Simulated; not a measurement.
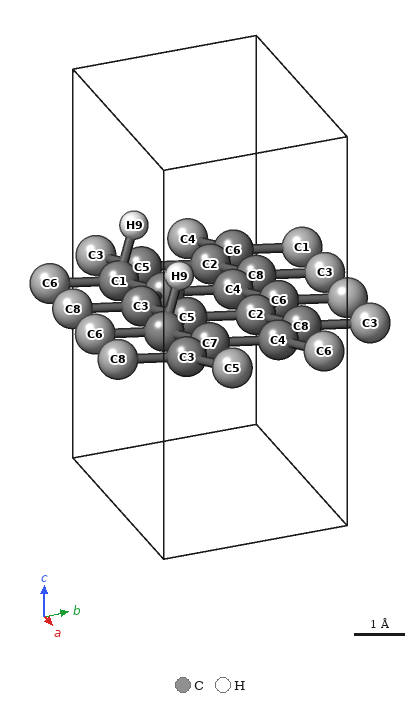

*The structure as given in the input (ball-and-stick view of the 2 × 1 repeat of the cell, with the vacuum cut short, seen slightly off an axis; neighbours outside the cell are drawn fainter; atoms are numbered from 1 in the order of the input). An atom can appear more than once, as a periodic image.*

**Run report: C8H, geometry relaxation (part 1 of 3)**

C8H (slab, 9 atoms in the cell), computed with DFT PBE+D3(BJ), scalar-relativistic, plane waves, PAW, PAW set soft_1, spin-polarised.

The structure derives from an entry of the Crystallography Open Database. The input holds or restrains some coordinates. Forces given for the steps count only the free coordinates. Figures and captions count atoms from 1; the log counts them from 0 in places.

The input:
```yaml
crystal:
  lattice:
    - [4.9313048819, 0.0, 0.0]
    - [-2.4656524409, 4.2706353015, 0.0]
    - [0.0, 0.0, 15.5000331942]
  atoms:
    - { symbol: C, position: [0.3333333333, 0.1666666667, 0.258066105] }
    - { symbol: C, position: [0.3333333333, 0.6666666667, 0.258066105] }
    - { symbol: C, position: [0.8333333333, 0.1666666667, 0.258066105] }
    - { symbol: C, position: [0.8333333333, 0.6666666667, 0.258066105] }
    - { symbol: C, position: [0.1666666667, 0.3333333333, 0.2580639635] }
    - { symbol: C, position: [0.1666666667, 0.8333333333, 0.2580639635] }
    - { symbol: C, position: [0.6666666667, 0.3333333333, 0.2580639635] }
    - { symbol: C, position: [0.6666666667, 0.8333333333, 0.2580639635] }
    - { symbol: H, position: [0.3333333333, 0.25, 0.3289821525], spin: 1.0 }
basis:
  ecutwfc: 420
kpoints:
  mp_grid: { grid: [6, 6, 1] }
hamiltonian:
  xc: pbe
  pseudopotentials: { kind: paw, paw: { folder: soft_1 } }
  dispersion: d3bj
scf:
  occupations: { method: gaussian, width: 0.1 }
output:
  forces: true
  eigenvalues: true
  populations: true
  write_density: true
  write_potential: true
  elf: true
  volumetric_format: npy
magnetization:
  spin_polarized: true
relax:
  adjacent_minimum: "off"
  f_tol: 0.025
  max_steps: 16
  constraints: [{ sites: [0, 1, 2, 3, 4, 5, 6, 7] }, { sites: [8], fix: xy }]
efield:
  axis: 3
  dipole_correction: true
  ramp_width: 0.04
```

Hardware: 1 thread of Arm Neoverse N1, 98 GiB of memory available, shared host.

Command:
```bash
dft run input.yaml --threads 1 --pin off --max-ram 3072MiB --backend cpu --events-out ev --progress --plain --runs-dir out
```

Log:
```
Engine: dft, aarch64-unknown-linux-gnu
Pseudopotentials: kind: paw
Pseudopotential: C, paw, valence charge 4, recommended cutoff 420 eV (normal), [file]
Pseudopotential: H, paw, valence charge 1, recommended cutoff 420 eV (normal), [file]
Functional definition: PBE
  parameter kappa = 0.804
  parameter beta = 0.06672455060314922
  exchange = pbe_x(kappa = kappa, mu = beta*pi^2/3)
  correlation = pbe_c(beta = beta)
Crystal: 9 atoms, lattice volume = 326.428 Å³
Basis set: ecut = 420 eV, 6429 PW (Γ), exchange–correlation on 72×72×216 points (8 copies of the dense FFT grid, shifted against one another)
Bands: 26, of which v1, the nominal top of the filled ones, is band 17 counted from 1 (16 counted from 0)
Symmetry: 1 space group operations
k-points: 20 of 36 (time reversal used)
Non-local potential: C, projectors of the file, l = 0: 2, l = 1: 2, l = 2: 1
Non-local potential: H, projectors of the file, l = 0: 2, l = 1: 1
PAW form: soft (Blöchl's): semilocal exchange-correlation on the pseudo side does not see the compensation charge
PAW one-centre angular grid: C, 110 points (default); XC on 64 Gauss nodes
PAW one-centre angular grid: H, 110 points (default); XC on 64 Gauss nodes
Initial density: superposition of atomic densities (neutral atoms: chi_scale 0, normalization atom)
Starting moments: Σ|m| = 1 μB on 1 of 9 sites
Initial wavefunctions: pseudopotential atomic-orbital guess
Functional: x = pbe(κ = 0.804, μ = 0.2195149727645171), c = pbe(β = 0.06672455060314922)
SCF iter   1: F=—  HF=-2026.346549 eV  |F-HF|=—  |Δ(HF+E_count)|=         —  Δρ=3.22e-2 (↑3.22e-2 ↓3.14e-2)  dr2=1.25e1  dr2_m=2.55e-1  M=0.295 μB ∫|m|=0.375 μB  β_m=0.30  ethr=3.10e-3  p=0.000 e·Å  D=5.93e-7 V/Å  ΔV_dip=-0.00 eV  dr2_dipole=4.12e-2  V_vac-E_F(+/−)=7.40/7.40 eV  ⟨swp⟩=9.2  Hψ=6590  notcnv=0  defer=47
efield: sawtooth ramp at fractional position 0.7735 (placed from the atoms, in the widest stretch of the axis that holds none; the zero of the levels goes with the place), width 0.0400; the density the first Hamiltonian is built on has a dipole p = 0.000 e·Å; the dipole correction subtracts the counter field D = 5.93e-7 V/Å, which shifts the + side's vacuum level by -0.00 eV against the − side's; the planar-averaged density in the ramp window peaks in size at 1.5e-6 e/Å³
preconditioner: auto → LDOS  [metal: Δε(μ)=0.047 eV  Ē_g=16.413 eV  σ=0.100 eV  W_gap=0.25  n_scr=38 (ndim 8)  ℏωp=11.8 eV  f_vac=0.705  D(μ)=1.86/eV (n_scr^D=4)]
spin=Collinear: LDOS preconditioning applied to the charge; magnetization (m = ρ↑ − ρ↓) channel mixes plain (no charge-response kernel on spin).
SCF iter   2: F=—  HF=-2023.523954 eV  |F-HF|=—  |Δ(HF+E_count)|=    2.82e0  Δρ=2.13e-2 (↑2.13e-2 ↓2.09e-2)  dr2=5.49e0  dr2_m=1.51e-1  M=0.296 μB ∫|m|=0.361 μB  β_m=0.30  ethr=3.10e-3  p=0.039 e·Å  D=2.16e-2 V/Å  ΔV_dip=-0.33 eV  dr2_dipole=1.46e-2  V_vac-E_F(+/−)=5.88/6.22 eV  ⟨swp⟩=2.6  Hψ=2292  notcnv=0  defer=146  κ⁻¹=1.0e0(r=1)
SCF iter   3: F=—  HF=-2021.334825 eV  |F-HF|=—  |Δ(HF+E_count)|=    2.19e0  Δρ=6.77e-3 (↑6.46e-3 ↓6.77e-3)  dr2=1.11e-1  dr2_m=7.95e-2  M=0.328 μB ∫|m|=0.385 μB  β_m=0.30  ethr=3.10e-3  p=0.108 e·Å  D=6.01e-2 V/Å  ΔV_dip=-0.93 eV  dr2_dipole=1.06e-3  V_vac-E_F(+/−)=2.99/3.92 eV  ⟨swp⟩=5.1  Hψ=3551  notcnv=0  defer=137  κ⁻¹=1.5e-3(r=2)
SCF iter   4: F=—  HF=-2021.494623 eV  |F-HF|=—  |Δ(HF+E_count)|=   1.60e-1  Δρ=4.55e-3 (↑4.10e-3 ↓4.55e-3)  dr2=1.64e-2  dr2_m=4.92e-2  M=0.291 μB ∫|m|=0.343 μB  β_m=0.30  ethr=3.35e-4  p=0.095 e·Å  D=5.28e-2 V/Å  ΔV_dip=-0.82 eV  dr2_dipole=1.35e-4  V_vac-E_F(+/−)=2.90/3.72 eV  ⟨swp⟩=2.5  Hψ=1895  notcnv=0  defer=129  κ⁻¹=2.8e-4(r=3)
SCF iter   5: F=—  HF=-2021.552732 eV  |F-HF|=—  |Δ(HF+E_count)|=   5.81e-2  Δρ=3.46e-3 (↑3.06e-3 ↓3.46e-3)  dr2=4.67e-3  dr2_m=3.03e-2  M=0.263 μB ∫|m|=0.311 μB  β_m=0.30  ethr=4.98e-5  p=0.090 e·Å  D=5.02e-2 V/Å  ΔV_dip=-0.78 eV  dr2_dipole=2.72e-5  V_vac-E_F(+/−)=2.84/3.62 eV  ⟨swp⟩=2.1  Hψ=1751  notcnv=0  defer=129  κ⁻¹=9.2e-5(r=4)
SCF iter   6: F=—  HF=-2021.577786 eV  |F-HF|=—  |Δ(HF+E_count)|=   2.51e-2  Δρ=2.65e-3 (↑2.40e-3 ↓2.65e-3)  dr2=1.13e-3  dr2_m=1.88e-2  M=0.241 μB ∫|m|=0.284 μB  β_m=0.30  ethr=1.42e-5  p=0.088 e·Å  D=4.88e-2 V/Å  ΔV_dip=-0.76 eV  dr2_dipole=2.26e-5  V_vac-E_F(+/−)=2.81/3.57 eV  ⟨swp⟩=2.0  Hψ=1945  notcnv=0  defer=129  κ⁻¹=7.5e-6(r=5)
SCF iter   7: F=—  HF=-2021.591485 eV  |F-HF|=—  |Δ(HF+E_count)|=   1.37e-2  Δρ=2.07e-3 (↑1.91e-3 ↓2.07e-3)  dr2=5.17e-4  dr2_m=1.17e-2  M=0.222 μB ∫|m|=0.261 μB  β_m=0.30  ethr=3.42e-6  p=0.086 e·Å  D=4.77e-2 V/Å  ΔV_dip=-0.74 eV  dr2_dipole=3.44e-6  V_vac-E_F(+/−)=2.84/3.58 eV  ⟨swp⟩=2.1  Hψ=1696  notcnv=0  defer=129  κ⁻¹=2.6e-6(r=6)
SCF iter   8: F=—  HF=-2021.599827 eV  |F-HF|=—  |Δ(HF+E_count)|=   8.34e-3  Δρ=1.60e-3 (↑1.54e-3 ↓1.60e-3)  dr2=9.63e-5  dr2_m=7.35e-3  M=0.206 μB ∫|m|=0.241 μB  β_m=0.93  ethr=1.57e-6  p=0.085 e·Å  D=4.73e-2 V/Å  ΔV_dip=-0.73 eV  dr2_dipole=1.31e-6  V_vac-E_F(+/−)=2.83/3.57 eV  ⟨swp⟩=2.3  Hψ=1875  notcnv=0  defer=129
Mixer restart at iter 8: flushing history
spin-set hold released at iteration 8 (site moments contracting): the magnetisation degrees of freedom join the quasi-Newton model from the next iteration; the mixer history was flushed
SCF iter   9: F=—  HF=-2021.611511 eV  |F-HF|=—  |Δ(HF+E_count)|=   1.17e-2  Δρ=6.60e-4 (↑5.91e-4 ↓6.60e-4)  dr2=2.21e-4  dr2_m=1.12e-3  M=0.159 μB ∫|m|=0.184 μB  β_m=0.39  ethr=2.92e-7  p=0.085 e·Å  D=4.73e-2 V/Å  ΔV_dip=-0.73 eV  dr2_dipole=2.11e-6  V_vac-E_F(+/−)=2.84/3.57 eV  ⟨swp⟩=3.4  Hψ=2408  notcnv=0  defer=129
density mixer auto → msr1: a metal under ldos (density of states about μ 0.54 of a free-electron gas's, 38 screened modes)
SCF iter  10: F=—  HF=-2021.613911 eV  |F-HF|=—  |Δ(HF+E_count)|=   2.40e-3  Δρ=3.38e-4 (↑3.38e-4 ↓3.12e-4)  dr2=2.06e-4  dr2_m=2.74e-4  M=0.124 μB ∫|m|=0.143 μB  β_m=0.69  ethr=2.92e-7  p=0.085 e·Å  D=4.72e-2 V/Å  ΔV_dip=-0.73 eV  dr2_dipole=1.11e-6  V_vac-E_F(+/−)=2.84/3.57 eV  ⟨swp⟩=3.0  Hψ=1980  notcnv=0  defer=129
SCF iter  11: F=—  HF=-2021.615069 eV  |F-HF|=—  |Δ(HF+E_count)|=   1.16e-3  Δρ=1.70e-4 (↑1.70e-4 ↓1.57e-4)  dr2=3.21e-5  dr2_m=7.40e-5  M=0.075 μB ∫|m|=0.086 μB  β_m=0.85  ethr=2.92e-7  p=0.085 e·Å  D=4.71e-2 V/Å  ΔV_dip=-0.73 eV  dr2_dipole=2.69e-7  V_vac-E_F(+/−)=2.84/3.57 eV  ⟨swp⟩=3.1  Hψ=2255  notcnv=0  defer=129
SCF iter  12: F=—  HF=-2021.615388 eV  |F-HF|=—  |Δ(HF+E_count)|=   3.19e-4  Δρ=8.88e-5 (↑6.75e-5 ↓8.88e-5)  dr2=6.49e-6  dr2_m=1.72e-5  M=0.032 μB ∫|m|=0.036 μB  β_m=0.92  ethr=4.73e-8  p=0.085 e·Å  D=4.70e-2 V/Å  ΔV_dip=-0.73 eV  dr2_dipole=7.84e-8  V_vac-E_F(+/−)=2.85/3.58 eV  ⟨swp⟩=28.2  Hψ=14043  notcnv=0
SCF iter  13: F=—  HF=-2021.615455 eV  |F-HF|=—  |Δ(HF+E_count)|=   6.68e-5  Δρ=3.99e-5 (↑2.67e-5 ↓3.99e-5)  dr2=6.24e-6  dr2_m=2.22e-6  M=0.013 μB ∫|m|=0.014 μB  β_m=0.96  ethr=1.97e-8  p=0.085 e·Å  D=4.70e-2 V/Å  ΔV_dip=-0.73 eV  dr2_dipole=1.45e-8  V_vac-E_F(+/−)=2.85/3.58 eV  ⟨swp⟩=16.7  Hψ=10713  notcnv=0
SCF iter  14: F=—  HF=-2021.615464 eV  |F-HF|=—  |Δ(HF+E_count)|=   9.47e-6  Δρ=2.16e-5 (↑1.59e-5 ↓2.16e-5)  dr2=2.34e-6  dr2_m=6.33e-7  M=0.008 μB ∫|m|=0.009 μB  β_m=0.98  ethr=1.89e-8  p=0.085 e·Å  D=4.70e-2 V/Å  ΔV_dip=-0.73 eV  dr2_dipole=3.61e-8  V_vac-E_F(+/−)=2.85/3.57 eV  ⟨swp⟩=16.5  Hψ=9058  notcnv=0
SCF iter  15: F=—  HF=-2021.615470 eV  |F-HF|=—  |Δ(HF+E_count)|=   5.88e-6  Δρ=5.55e-6 (↑5.55e-6 ↓4.96e-6)  dr2=3.13e-7  dr2_m=2.77e-8  M=0.001 μB ∫|m|=0.002 μB  β_m=0.99  ethr=7.09e-9  p=0.085 e·Å  D=4.70e-2 V/Å  ΔV_dip=-0.73 eV  dr2_dipole=1.49e-9  V_vac-E_F(+/−)=2.85/3.57 eV  ⟨swp⟩=17.0  Hψ=9216  notcnv=0
SCF iter  16: F=-2021.615471 eV  HF=-2021.615471 eV  |F-HF|=1.02e-7  |Δ(HF+E_count)|=   4.87e-7  Δρ=1.42e-6 (↑1.42e-6 ↓1.40e-6)  dr2=1.64e-8  dr2_m=2.51e-9  M=0.000 μB ∫|m|=0.000 μB  ethr=9.49e-10  p=0.085 e·Å  D=4.70e-2 V/Å  ΔV_dip=-0.73 eV  dr2_dipole=1.75e-10  V_vac-E_F(+/−)=2.85/3.57 eV  ⟨swp⟩=14.1  Hψ=8177  notcnv=0
WARN: the starting moments were not kept: the SCF closed with an absolute magnetisation of 1.3e-4 μB, where they sum to 1 μB in size (1 site). That is at most 0.1 of that sum. Measured as dr2_m measures the in/out step, that magnetisation stands 2.5e-9 eV from none, at or under the dr2_threshold of 1.6e-5 eV: it is no larger than a step whose dr2_m would equal this threshold. The system may hold no moment; this SCF shows only that its start led to no more than that. To try another start: raise the starting moments (crystal.atoms[].spin, magnetization.per_species, magnetization.initial_magnetization, or on a non-collinear deck that types none of these the spinor_matrix: blocks that start its atoms; where the total moment is fixed, keep their sum and leave initial_magnetization as it is; typed ones take the place of any that the run laid by itself, positive ones on a crystal's lanthanoids without a Hubbard term where scf.initial_density.shell_occupations: [] is typed) or, if the notice of its spin-set hold's release reads "site moments contracting" or "site moments show no strong build", lengthen the hold (scf.mixing.spin_hold: { on: { confirm: 4 } }). Each may lead to a state that holds a moment. A second SCF, from the converged charge density, with the starting moments and any scf.initial_density.shell_occupations laid on it anew, would have followed, and was not run: the deck does not ask for one (magnetization.retry_lost_moments is false, the default). To let it run, set magnetization.retry_lost_moments: true and run the deck again, where that key's refused combinations let it; where memory then withholds it, that run's warning says so.
SCF 1 converged in 16 iterations: F = -2021.615471 eV  dr2 = 1.64e-8
  greatest PAW one-centre occupation: 0.678 electrons in one spin orbital (limit 2), on the C atom at site 0 (counted from 0), in its partial waves of l = 0
relax step   1: F+E_penalty+E_count = -2021.61547084 eV  Δ(F+E_penalty+E_count) = +0.000e0 eV  max|allowed force component| = 9.207e-1 eV/Å  Δτ_max = 0.0000 Å  (16 SCF iters, dr2 threshold 1.56e-5 eV, accepted)
Initial density: handed on by an earlier stage of this run
Starting moments: Σ|m| = 1 μB on 1 of 9 sites; this step starts from the density that it was given
Initial wavefunctions: those handed on with the density
iter 1 solved again at ethr=8.31e-6 eV; its pass at ethr=3.10e-3 eV (dr2=2.74e-3 eV) is discarded
```

Run time: the PBE+D3(BJ) relaxation behind this (9 atoms in its input) took 7.8 min on one thread of Arm Neoverse N1. The machine was shared with other jobs. The program was a development build.
